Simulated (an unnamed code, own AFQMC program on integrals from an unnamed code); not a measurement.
# ZrNH3 (singlet): AFQMC on the coupled-cluster ladder at distance Zr1–N2 = 4.858 Å, def2-SVP

Aim: compute ZrNH3 (singlet) with auxiliary-field quantum Monte Carlo on the same integrals as coupled cluster, and set the energies side by side.

Computed with the unnamed code, Gaussian basis, and an in-house AFQMC program on its integrals; all values are calculated. Level: def2-SVP, frozen cores.

To be run: CCSD(T) on RHF; CCSDT(Q) on RHF; PBE (unrestricted); r2SCAN (unrestricted); PBE0 (unrestricted); B3LYP (unrestricted); B2PLYP (unrestricted); Phaseless AFQMC, CISD trial on RHF; UHF; CCSD(T) on UHF; CCSDT(Q) on UHF; Phaseless AFQMC, CISD trial on UHF.

11 further runs of the same task are left out: 11 that didn't finish.

**1. What is computed**

The geometry derives from a PBE0/def2-TZVP stationary point (not a proven minimum). One bond is set to the value named and the two fragments are kept rigid. No spin-orbit coupling is included. Elements past krypton take def2 core potentials.

5 atoms, charge 0, spin multiplicity 1.

Atoms are counted from 1 here; the program's logs count them from 0.

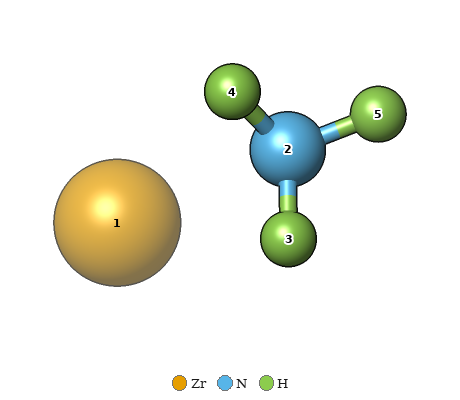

The geometry (zirconium amber, nitrogen blue, hydrogen green); atoms are numbered from 1 in the order of the file.

**2. CCSD(T) on RHF**

in.yaml

```yaml
crystal:
  periodic: [false, false, false]
  atoms:
    - {symbol: Zr, position_ang: [-0.000002, 0.016752, 4.095832]}
    - {symbol: N, position_ang: [-0.000002, 0.027884, -0.762155]}
    - {symbol: H, position_ang: [0.000094, -0.971554, -0.988752]}
    - {symbol: H, position_ang: [0.828531, 0.463538, -1.172462]}
    - {symbol: H, position_ang: [-0.828619, 0.463379, -1.172462]}
basis:
  gaussian: {orbitals: def2-SVP}
magnetization: {spin_polarized: false}
correlation: {method: ccsd_t, electrons: outside_noble_gas, hamiltonian_folder: ham}
```

On the command line:

```
dft run in.yaml --threads 1 --pin off --events-out ev --progress --plain --max-ram 24576MiB --backend cuda --devices 0, --max-vram 18GiB
```

What it wrote (excerpt; [...] marks lines left out):

```text
Functional definition: HF
  name "HF"
  cite "Fock, Z. Phys. 61, 126 (1930) doi:10.1007/BF01340294"
  parent pbe
[...]
630 factors; integrals over basis functions are off by at most 1.2e-3 eV
[...]
mean field -2789.65304477 eV, -102.5178585007 hartree, gradient 2.1e-6 eV, S^2 0.000000; 34 other end points of the search recorded, 0 dependent functions left out; unrestricted orbitals would lower it
[...]
determinant -2789.65304477 eV, -102.5178585007 hartree, with singles and doubles -2797.08367393 eV, -102.7909290857 hartree
determinant -2789.65293349 eV, -102.5178544110 hartree, with singles and doubles -2797.08324605 eV, -102.7909133612 hartree
determinant -2789.65289887 eV, -102.5178531388 hartree, with singles and doubles -2797.08360389 eV, -102.7909265116 hartree
determinant -2789.64928262 eV, -102.5177202441 hartree, with singles and doubles -2797.06963125 eV, -102.7904130267 hartree
determinant -2789.64866289 eV, -102.5176974695 hartree, with singles and doubles -2797.06929202 eV, -102.7904005602 hartree
determinant -2789.64826194 eV, -102.5176827348 hartree, with singles and doubles -2797.06691183 eV, -102.7903130896 hartree
determinant -2789.64825876 eV, -102.5176826180 hartree, with singles and doubles -2797.06695473 eV, -102.7903146662 hartree
determinant -2789.58669447 eV, -102.5154201722 hartree, with singles and doubles -2797.05705600 eV, -102.7899508945 hartree
[...]
determinant -2789.64866289 eV, -102.5176974695 hartree, with singles and doubles -2797.15316045 eV, -102.7934826679 hartree
determinant -2789.64826194 eV, -102.5176827348 hartree, with singles and doubles -2797.15064796 eV, -102.7933903356 hartree
determinant -2789.64825876 eV, -102.5176826180 hartree, with singles and doubles -2797.15070903 eV, -102.7933925799 hartree
determinant -2789.58669447 eV, -102.5154201722 hartree, with singles and doubles -2797.14644920 eV, -102.7932360342 hartree
determinant -2789.58620402 eV, -102.5154021485 hartree, with singles and doubles -2797.14641035 eV, -102.7932346064 hartree
determinant -2789.52817328 eV, -102.5132695580 hartree, with singles and doubles -2797.08290294 eV, -102.7909007523 hartree
determinant -2789.64825987 eV, -102.5176826587 hartree, with singles and doubles -2797.06696881 eV, -102.7903151837 hartree
determinant -2789.64825987 eV, -102.5176826587 hartree, with singles and doubles -2797.15072459 eV, -102.7933931519 hartree
unrestricted determinant -2790.83747162 eV, -102.5613853843 hartree, S^2 1.3758
5 core orbitals not correlated: weight in the atoms' cores, before any rotation towards them, 1.000 or more for the frozen orbitals, at most 0.000 for the correlated occupied ones
reference -2789.65304477 eV, -102.5178585007 hartree; 6, 6 occupied and 49, 49 virtual orbitals, 630 factors
second order -6.35116657 eV of doubles, -0.00000000 eV of singles
cycle   1  -7.51875524 eV  change    9.0e-8 eV  update   6.5e-6
[...]
cycle   4  -7.51877704 eV  change   -4.3e-6 eV  update   3.6e-6
perturbative correction -0.31192587 eV, -0.0114630643 hartree
Total energy: -2797.48374769 eV, -102.8056315250 hartree
```

Wall time 27 s (1 × NVIDIA H100 80GB HBM3 with 1 thread of AMD EPYC 7R13 (Zen 3), shared host); peak host memory 1.7 GiB.

From the report: correlation -7.8307 eV; T1 0.029; largest double amplitude 0.39.

This run also writes the integrals to the folder ham.

**3. CCSDT(Q) on RHF**

Changes to in.yaml since step 2:

```diff
@@ -11,2 +11,2 @@
 magnetization: {spin_polarized: false}
-correlation: {method: ccsd_t, electrons: outside_noble_gas, hamiltonian_folder: ham}
+correlation: {method: ccsdt_q, electrons: outside_noble_gas}
```

Same command.

What it wrote (excerpt; [...] marks lines left out):

```text
Functional definition: HF
  name "HF"
  cite "Fock, Z. Phys. 61, 126 (1930) doi:10.1007/BF01340294"
  parent pbe
[...]
1091 factors; integrals over basis functions are off by at most 1.8e-7 eV
[...]
mean field -2789.65305600 eV, -102.5178589132 hartree, gradient 2.2e-6 eV, S^2 0.000000; 35 other end points of the search recorded, 0 dependent functions left out; unrestricted orbitals would lower it
[...]
determinant -2789.65305600 eV, -102.5178589132 hartree, with singles and doubles -2797.08368725 eV, -102.7909295750 hartree
determinant -2789.65294501 eV, -102.5178548345 hartree, with singles and doubles -2797.08325879 eV, -102.7909138295 hartree
determinant -2789.65291035 eV, -102.5178535608 hartree, with singles and doubles -2797.08361697 eV, -102.7909269924 hartree
determinant -2789.64929713 eV, -102.5177207771 hartree, with singles and doubles -2797.06963611 eV, -102.7904132051 hartree
[...]
determinant -2789.64827467 eV, -102.5176832026 hartree, with singles and doubles -2797.06697983 eV, -102.7903155886 hartree
determinant -2789.64827467 eV, -102.5176832026 hartree, with singles and doubles -2797.15077393 eV, -102.7933949649 hartree
[...]
unrestricted determinant -2790.83749214 eV, -102.5613861385 hartree, S^2 1.3759
5 core orbitals not correlated: weight in the atoms' cores, before any rotation towards them, 1.000 or more for the frozen orbitals, at most 0.000 for the correlated occupied ones
reference -2789.65305600 eV, -102.5178589132 hartree; 6, 6 occupied and 49, 49 virtual orbitals, 1091 factors
second order -6.35119877 eV of doubles, -0.00000000 eV of singles
cycle   1  -6.91589074 eV  change   -5.6e-1 eV  update   9.3e-2
[...]
cycle  83  -7.96841023 eV  change   -6.1e-8 eV  update   1.4e-6
perturbative correction -0.05295261 eV, -0.0019459727 hartree
WARN: these amplitudes may be one of several solutions (largest doubles amplitude 0.68, level shift 0.00 eV)
Total energy: -2797.67441884 eV, -102.8126385606 hartree
```

It took 53 s on 1 × NVIDIA H100 80GB HBM3 with 1 thread of AMD EPYC 7R13 (Zen 3), shared host; peak host memory 1.7 GiB.

From the report: correlation -8.0214 eV; T1 0.025; largest double amplitude 0.68. The report flags that the cluster equations may have other roots.

**4. PBE (unrestricted)**

Changes to in.yaml since step 3:

```diff
@@ -10,3 +10,4 @@
   gaussian: {orbitals: def2-SVP}
-magnetization: {spin_polarized: false}
-correlation: {method: ccsdt_q, electrons: outside_noble_gas}
+magnetization: {spin_polarized: true, initial_magnetization: 0}
+hamiltonian: {xc: {name: PBE}}
+output: {orbitals: {seedname: orbitals}}
```

On the command line:

```
dft run in.yaml --threads 1 --pin off --events-out ev --progress --plain --max-ram 8192MiB --backend cpu
```

What it wrote (excerpt; [...] marks lines left out):

```text
Functional definition: PBE
  name "PBE"
  cite "Perdew, Burke & Ernzerhof, Phys. Rev. Lett. 77, 3865 (1996) doi:10.1103/PhysRevLett.77.3865"
  parent pbe
[...]
624 factors; their error is unknown
[...]
mean field -2811.38953596 eV, -103.3166598183 hartree, gradient 4.0e-6 eV, S^2 1.530771; 18 other end points of the search recorded, 0 dependent functions left out
reference -2811.38958206 eV, -103.3166615126 hartree; 11, 11 occupied and 49, 49 virtual orbitals, 624 factors
Total energy: -2811.38958206 eV, -103.3166615126 hartree
```

It took 4.3 min on 1 thread of AMD EPYC 7R13 (Zen 3), shared host; peak memory 1.7 GiB.

From the report: ⟨S²⟩ of the determinant 1.531 (pure singlet: 0.00). The determinant is far from a pure spin state, so its energy mixes those of several spin states (harmless only where they are near-degenerate, as at dissociation).

**5. r2SCAN (unrestricted)**

Changes to in.yaml since step 4:

```diff
@@ -11,3 +11,2 @@
 magnetization: {spin_polarized: true, initial_magnetization: 0}
-hamiltonian: {xc: {name: PBE}}
-output: {orbitals: {seedname: orbitals}}
+hamiltonian: {xc: {name: r2SCAN}}
```

The command is unchanged.

What it wrote (excerpt; [...] marks lines left out):

```text
Functional definition: r2SCAN
  name "r2SCAN"
  cite "Furness, Kaplan, Ning, Perdew & Sun, J. Phys. Chem. Lett. 11, 8208 (2020) doi:10.1021/acs.jpclett.0c02405"
  cite "Furness, Kaplan, Ning, Perdew & Sun, J. Phys. Chem. Lett. 11, 9248 (2020) doi:10.1021/acs.jpclett.0c03077"
  parent r2scan
[...]
624 factors; their error is unknown
[...]
mean field -2812.81949068 eV, -103.3692096849 hartree, gradient 1.4e-6 eV, S^2 1.679645; 24 other end points of the search recorded, 0 dependent functions left out
reference -2812.81952058 eV, -103.3692107838 hartree; 11, 11 occupied and 49, 49 virtual orbitals, 624 factors
Total energy: -2812.81952058 eV, -103.3692107838 hartree
```

It took 4.8 min on 1 thread of AMD EPYC 7R13 (Zen 3), shared host; peak memory 1.7 GiB.

From the report: ⟨S²⟩ of the determinant 1.680 (pure singlet: 0.00). The determinant is far from a pure spin state, so its energy mixes those of several spin states (harmless only where they are near-degenerate, as at dissociation).

**6. PBE0 (unrestricted)**

Changes to in.yaml since step 5:

```diff
@@ -11,2 +11,3 @@
 magnetization: {spin_polarized: true, initial_magnetization: 0}
-hamiltonian: {xc: {name: r2SCAN}}
+hamiltonian: {xc: {name: PBE0}}
+output: {orbitals: {seedname: orbitals}}
```

Same command.

What it wrote (excerpt; [...] marks lines left out):

```text
Functional definition: PBE0
  name "PBE0"
  cite "Adamo & Barone, J. Chem. Phys. 110, 6158 (1999) doi:10.1063/1.478522"
  cite "Perdew, Burke & Ernzerhof, Phys. Rev. Lett. 77, 3865 (1996) doi:10.1103/PhysRevLett.77.3865"
  parent pbe
[...]
630 factors; integrals over basis functions are off by at most 1.2e-3 eV
[...]
mean field -2811.05619074 eV, -103.3044096075 hartree, gradient 4.2e-7 eV, S^2 1.487554; 11 other end points of the search recorded, 0 dependent functions left out
reference -2811.05622467 eV, -103.3044108544 hartree; 11, 11 occupied and 49, 49 virtual orbitals, 630 factors
Total energy: -2811.05622467 eV, -103.3044108544 hartree
```

It took 2.2 min on 1 thread of AMD EPYC 7R13 (Zen 3), shared host; peak memory 1.7 GiB.

From the report: ⟨S²⟩ of the determinant 1.488 (pure singlet: 0.00). The determinant is far from a pure spin state, so its energy mixes those of several spin states (harmless only where they are near-degenerate, as at dissociation).

**7. B3LYP (unrestricted)**

Changes to in.yaml since step 6:

```diff
@@ -11,3 +11,2 @@
 magnetization: {spin_polarized: true, initial_magnetization: 0}
-hamiltonian: {xc: {name: PBE0}}
-output: {orbitals: {seedname: orbitals}}
+hamiltonian: {xc: {name: B3LYP}}
```

Launched as before.

What it wrote (excerpt; [...] marks lines left out):

```text
Functional definition: B3LYP
  name "B3LYP"
  cite "Stephens, Devlin, Chabalowski & Frisch, J. Phys. Chem. 98, 11623 (1994) doi:10.1021/j100096a001"
  cite "Becke, Phys. Rev. A 38, 3098 (1988) doi:10.1103/PhysRevA.38.3098"
  cite "Lee, Yang & Parr, Phys. Rev. B 37, 785 (1988) doi:10.1103/PhysRevB.37.785"
  cite "Vosko, Wilk & Nusair, Can. J. Phys. 58, 1200 (1980) doi:10.1139/p80-159"
[...]
668 factors; their error is unknown
[...]
mean field -2813.84631914 eV, -103.4069449348 hartree, gradient 1.7e-6 eV, S^2 1.355149; 22 other end points of the search recorded, 0 dependent functions left out
reference -2813.84656731 eV, -103.4069540549 hartree; 11, 11 occupied and 49, 49 virtual orbitals, 668 factors
Total energy: -2813.84656731 eV, -103.4069540549 hartree
```

Run time: 3.3 min. Hardware: 1 thread of AMD EPYC 7R13 (Zen 3), shared host; peak memory 1.7 GiB.

From the report: ⟨S²⟩ of the determinant 1.355 (pure singlet: 0.00). The determinant is far from a pure spin state, so its energy mixes those of several spin states (harmless only where they are near-degenerate, as at dissociation).

**8. B2PLYP (unrestricted)**

Changes to in.yaml since step 7:

```diff
@@ -11,2 +11,3 @@
 magnetization: {spin_polarized: true, initial_magnetization: 0}
-hamiltonian: {xc: {name: B3LYP}}
+hamiltonian: {xc: {name: B2PLYP}}
+correlation: {electrons: outside_noble_gas}
```

Same command.

What it wrote (excerpt; [...] marks lines left out):

```text
Functional definition: B2PLYP
  name "B2PLYP"
  cite "Grimme, J. Chem. Phys. 124, 034108 (2006) doi:10.1063/1.2148954"
  cite "Becke, Phys. Rev. A 38, 3098 (1988) doi:10.1103/PhysRevA.38.3098"
  cite "Lee, Yang & Parr, Phys. Rev. B 37, 785 (1988) doi:10.1103/PhysRevB.37.785"
[...]
630 factors; integrals over basis functions are off by at most 1.2e-3 eV
[...]
mean field -2805.20498350 eV, -103.0893817075 hartree, gradient 3.1e-10 eV, S^2 1.020415; 9 other end points of the search recorded, 0 dependent functions left out
5 core orbitals not correlated: weight in the atoms' cores, before any rotation towards them, 1.000 or more for the frozen orbitals, at most 0.000 for the correlated occupied ones
reference -2805.20513764 eV, -103.0893873719 hartree; 6, 6 occupied and 49, 49 virtual orbitals, 630 factors
second order -7.52964224 eV of doubles, -0.00000000 eV of singles
Total energy: -2807.23814104 eV, -103.1640988690 hartree
```

Run time: 2.9 min. Hardware: 1 thread of AMD EPYC 7R13 (Zen 3), shared host; peak memory 1.7 GiB.

From the report: ⟨S²⟩ of the determinant 1.020 (pure singlet: 0.00). The determinant is far from a pure spin state, so its energy mixes those of several spin states (harmless only where they are near-degenerate, as at dissociation).

**9. Phaseless AFQMC, CISD trial on RHF**

It reads the integrals that the CCSD(T) run on this determinant wrote.

On the command line:

```
afqmc ham --method phaseless --trial cisd --walkers 4000 --populations 20 --least-time 60 --time-step 0.005 --steps-per-block 50 --equilibration-blocks 40 --max-blocks 4000 --target-error 0.00042 --factor-cut 1e-05 --seed 8365 --release-times 0.24,0.51,0.99,1.62,2.4 --release-step 0.03 --release-every 3 --taylor-order 6
```

What it wrote:

```text
orbitals 55  electrons 6 6  factors 423 of 630
reference energy -102.51785850 Eh
CCSD correlation -0.27631017 Eh in 141 cycles, weight of the determinant in the CISD state 0.6472
energy of the start -102.794161 Eh
 block  time / (1/Eh)  mean weight  energy / Eh
     1     0.250  1.0000  -102.789758
     2     0.500  0.9997  -102.791422
     3     0.750  0.9999  -102.793984
     4     1.000  0.9997  -102.795158
     5     1.250  1.0001  -102.796081
     6     1.500  0.9998  -102.796048
     7     1.750  0.9997  -102.796674
     8     2.000  1.0000  -102.798521
     9     2.250  0.9999  -102.798419
    10     2.500  0.9999  -102.797457
    13     3.250  1.0000  -102.799934
    17     4.250  1.0000  -102.800873
    21     5.250  1.0002  -102.801725
    25     6.250  0.9997  -102.801062
    29     7.250  0.9998  -102.801111
    33     8.250  0.9998  -102.801329
    37     9.250  0.9994  -102.801932
    41    10.250  1.0000  -102.803099
    45    11.250  0.9998  -102.801342
    49    12.250  0.9999  -102.802675
    53    13.250  1.0001  -102.805322
    57    14.250  0.9999  -102.804444
    61    15.250  1.0003  -102.802647
    65    16.250  1.0001  -102.803417
    69    17.250  0.9995  -102.806903
    73    18.250  0.9998  -102.805227
    77    19.250  1.0001  -102.805915
    81    20.250  0.9999  -102.807313
    85    21.250  0.9994  -102.805891
    89    22.250  1.0001  -102.803503
    93    23.250  1.0000  -102.805155
    97    24.250  1.0004  -102.803934
   101    25.250  1.0004  -102.805775
   105    26.250  1.0000  -102.805483
   109    27.250  1.0000  -102.806690
   113    28.250  1.0002  -102.805094
   117    29.250  0.9996  -102.804357
   121    30.250  1.0004  -102.802941
   125    31.250  0.9995  -102.805168
   129    32.250  1.0001  -102.803003
   133    33.250  1.0002  -102.803527
   137    34.250  1.0002  -102.802974
   141    35.250  1.0000  -102.807538
   145    36.250  1.0001  -102.804072
   149    37.250  1.0001  -102.806122
   153    38.250  0.9995  -102.805261
   157    39.250  1.0000  -102.805323
   161    40.250  1.0000  -102.804671
   165    41.250  0.9997  -102.805482
   169    42.250  1.0002  -102.801231
   173    43.250  1.0001  -102.804734
   177    44.250  0.9998  -102.805809
error from the spread of 20 populations
released: time / (1/Eh)  energy / Eh  error  mean overlap
  0.24  -102.804716  0.000195  0.9993
  0.51  -102.805136  0.000238  0.9989
  0.99  -102.805384  0.000263  0.9981
  1.62  -102.806705  0.000627  0.9997
  2.40  -102.806690  0.000601  0.9962
energy -102.804627 +/- 0.000312 Eh
```

Energy -2797.4564 ± 0.0085 eV. Caveats: constraint bias not in the error.

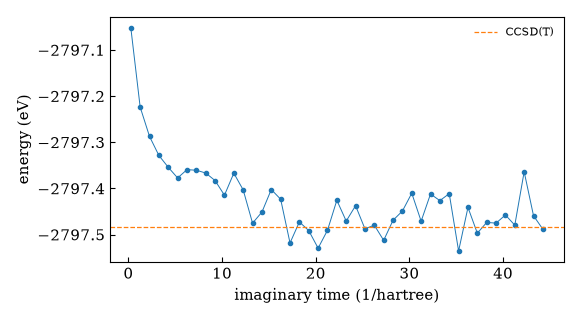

Block energies along the walk.

**10. UHF**

Changes to in.yaml since step 8:

```diff
@@ -11,3 +11,3 @@
 magnetization: {spin_polarized: true, initial_magnetization: 0}
-hamiltonian: {xc: {name: B2PLYP}}
-correlation: {electrons: outside_noble_gas}
+hamiltonian: {xc: hf}
+output: {orbitals: {seedname: orbitals}}
```

On the command line:

```
dft run in.yaml --threads 1 --pin off --events-out ev --progress --plain --max-ram 24576MiB --backend cuda --devices 0, --max-vram 18GiB
```

What it wrote (excerpt; [...] marks lines left out):

```text
Functional definition: HF
  name "HF"
  cite "Fock, Z. Phys. 61, 126 (1930) doi:10.1007/BF01340294"
  parent pbe
[...]
630 factors; integrals over basis functions are off by at most 1.2e-3 eV
[...]
mean field -2790.83748095 eV, -102.5613857275 hartree, gradient 1.6e-6 eV, S^2 1.375904; 8 other end points of the search recorded, 0 dependent functions left out
reference -2790.83748095 eV, -102.5613857275 hartree; 11, 11 occupied and 49, 49 virtual orbitals, 630 factors
Total energy: -2790.83748095 eV, -102.5613857275 hartree
```

Wall time 41 s (1 × NVIDIA H100 80GB HBM3 with 1 thread of AMD EPYC 7R13 (Zen 3), shared host); peak host memory 1.7 GiB.

From the report: ⟨S²⟩ of the determinant 1.376 (pure singlet: 0.00). The determinant is far from a pure spin state, so its energy mixes those of several spin states (harmless only where they are near-degenerate, as at dissociation).

**11. CCSD(T) on UHF**

Changes to in.yaml since step 10:

```diff
@@ -11,3 +11,2 @@
 magnetization: {spin_polarized: true, initial_magnetization: 0}
-hamiltonian: {xc: hf}
-output: {orbitals: {seedname: orbitals}}
+correlation: {method: ccsd_t, electrons: outside_noble_gas, hamiltonian_folder: ham}
```

Same command.

What it wrote (excerpt; [...] marks lines left out):

```text
Functional definition: HF
  name "HF"
  cite "Fock, Z. Phys. 61, 126 (1930) doi:10.1007/BF01340294"
  parent pbe
[...]
630 factors; integrals over basis functions are off by at most 1.2e-3 eV
[...]
mean field -2790.83748095 eV, -102.5613857275 hartree, gradient 4.9e-10 eV, S^2 1.375904; 31 other end points of the search recorded, 0 dependent functions left out
determinant -2790.83748095 eV, -102.5613857275 hartree, with singles and doubles -2797.76489400 eV, -102.8159634612 hartree
determinant -2790.83743783 eV, -102.5613841428 hartree, with singles and doubles -2797.76480688 eV, -102.8159602598 hartree
determinant -2790.83580548 eV, -102.5613241549 hartree, with singles and doubles -2797.76284134 eV, -102.8158880274 hartree
determinant -2790.83580377 eV, -102.5613240920 hartree, with singles and doubles -2797.76358502 eV, -102.8159153571 hartree
[...]
determinant -2790.82299822 eV, -102.5608534967 hartree, with singles and doubles -2797.91931832 eV, -102.8216384504 hartree
determinant -2790.81840056 eV, -102.5606845359 hartree, with singles and doubles -2797.93286096 eV, -102.8221361332 hartree
determinant -2790.81777294 eV, -102.5606614713 hartree, with singles and doubles -2797.93249772 eV, -102.8221227843 hartree
5 core orbitals not correlated: weight in the atoms' cores, before any rotation towards them, 0.999 or more for the frozen orbitals, at most 0.000 for the correlated occupied ones
reference -2790.81840056 eV, -102.5606845359 hartree; 6, 6 occupied and 49, 49 virtual orbitals, 630 factors
second order -6.13388795 eV of doubles, -0.00000000 eV of singles
cycle   1  -7.11445869 eV  change    1.7e-6 eV  update   8.6e-6
perturbative correction -0.21749036 eV, -0.0079926233 hartree
WARN: the results are in doubt because among natural orbitals full CI differs from the method by +0.936 eV
Total energy: -2798.15034961 eV, -102.8301286937 hartree
In doubt: among natural orbitals full CI differs from the method by +0.936 eV
```

Wall time 2.6 min (1 × NVIDIA H100 80GB HBM3 with 1 thread of AMD EPYC 7R13 (Zen 3), shared host); peak host memory 1.7 GiB.

From the report: ⟨S²⟩ of the determinant 1.007 (pure singlet: 0.00); correlation -7.3319 eV; T1 0.021; largest double amplitude 0.29. The determinant is far from a pure spin state, so its energy mixes those of several spin states (harmless only where they are near-degenerate, as at dissociation). The program marks this result as in doubt; its last lines say why.

This run also writes the integrals to the folder ham.

(Part 1 of 2 ends here.)
